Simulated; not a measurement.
# EuCuP: which moments are parallel?

EuCuP (space group P6₃/mmc, No. 194). Collinear spins, PBEsol+U. Red arrows stand for moments up, blue ones for moments down; the arrows' direction in space is only a way to draw them. Other atoms are drawn small. Thin lines mark a cell that repeats in the calculation.

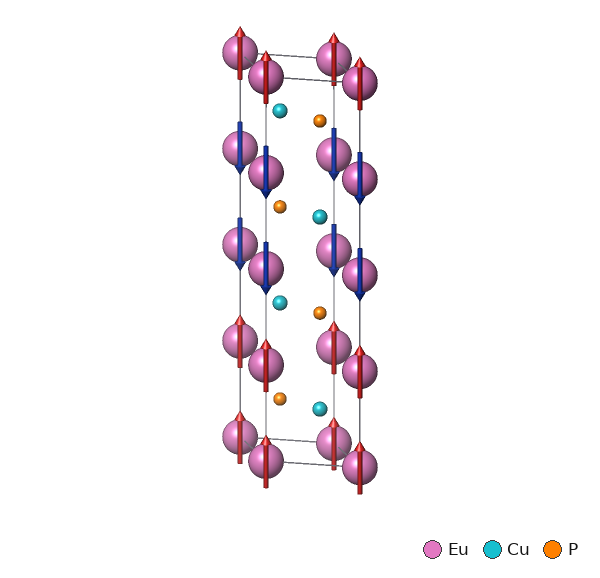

The Eu atoms carry 6.89 μB each, as the program attributes them to the atoms. Counted once each, as many moments point up as down, so the order is antiferromagnetic; the picture shows some atoms more than once. Seen from any one Eu atom, all six Eu at 4.04 Å are parallel; of the 2 Eu at 4.14 Å, 1 is parallel and 1 antiparallel; of the 12 Eu at 5.79 Å, 6 are parallel and 6 antiparallel. One run doesn't tell whether another order has a lower energy.

Cost of the run (SCF, PBEsol+U, spin-polarised, EuCuP, 12 atoms, k-mesh 10×10×2, cutoff 420 eV): 28 s of wall time on 4 threads of Intel Xeon Platinum 8488C (Sapphire Rapids), shared host.
